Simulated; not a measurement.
# Migration path: V_Cl in SrCl₂

A Cl vacancy in SrCl₂ (Fm3̄m), in a supercell of 54 atoms with charge +1. A path for a Cl atom between two relaxed sites was found by the nudged elastic band method with five images, the highest of which climbs to the saddle (PBEsol). Points are images; the line only guides the eye.

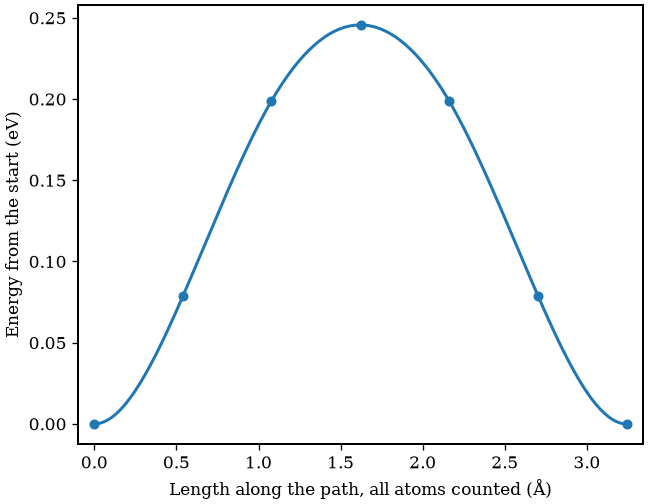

The barrier is 0.25 eV, the same both ways to within 0.01 eV. At the highest image the moving Cl atom is 2.73 Å from its nearest neighbour, a Sr atom, against 2.93 Å at the start. With an assumed attempt frequency of 10¹³ per second, that means about 7.5 × 10⁸ hops per second at 300 K. No image-charge correction is applied; it largely cancels along a path at fixed charge.

Values given without a source come from calculations.

Measured cost: 10 s on 1 × NVIDIA GB200 (shared by up to 2 runs) with 32 threads of Arm Neoverse V2, shared host (nudged elastic band, PBEsol, Sr18Cl35, 53 atoms, charge +1, k-mesh 1×1×1, cutoff 420 eV).
